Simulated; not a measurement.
# Bands of HgSe along high-symmetry lines

HgSe in the cubic space group F4̄3m, a = 6.078 Å. The bands below were taken from a PBE calculation with spin–orbit coupling by the program (a plane-wave cutoff of 420 eV and 12 × 12 × 12 k-points). Zero is the Fermi level.

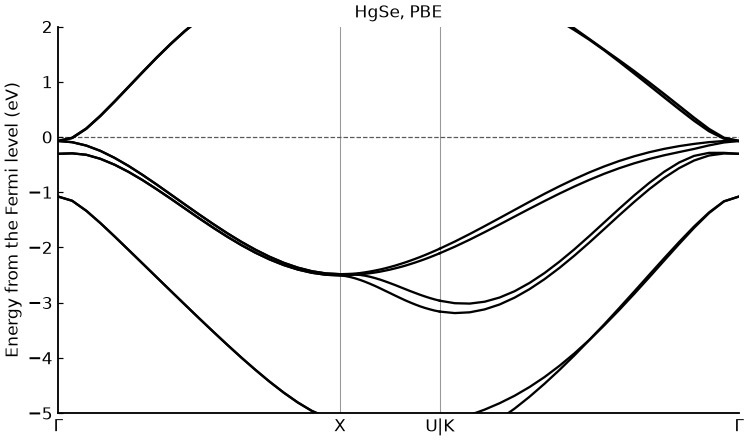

There is no gap: two bands pass through the Fermi level on the path. The lowest of them runs from −0.07 eV at Γ to 2.74 eV at U. Another, higher up, runs from −0.07 eV at Γ to 2.81 eV at U.

Cost of the run (SCF and bands, PBE, spin-orbit, HgSe, 2 atoms, k-mesh 12×12×12, cutoff 420 eV): 19 s of wall time on 4 threads of AMD EPYC 7R43 (Zen 3), shared host.
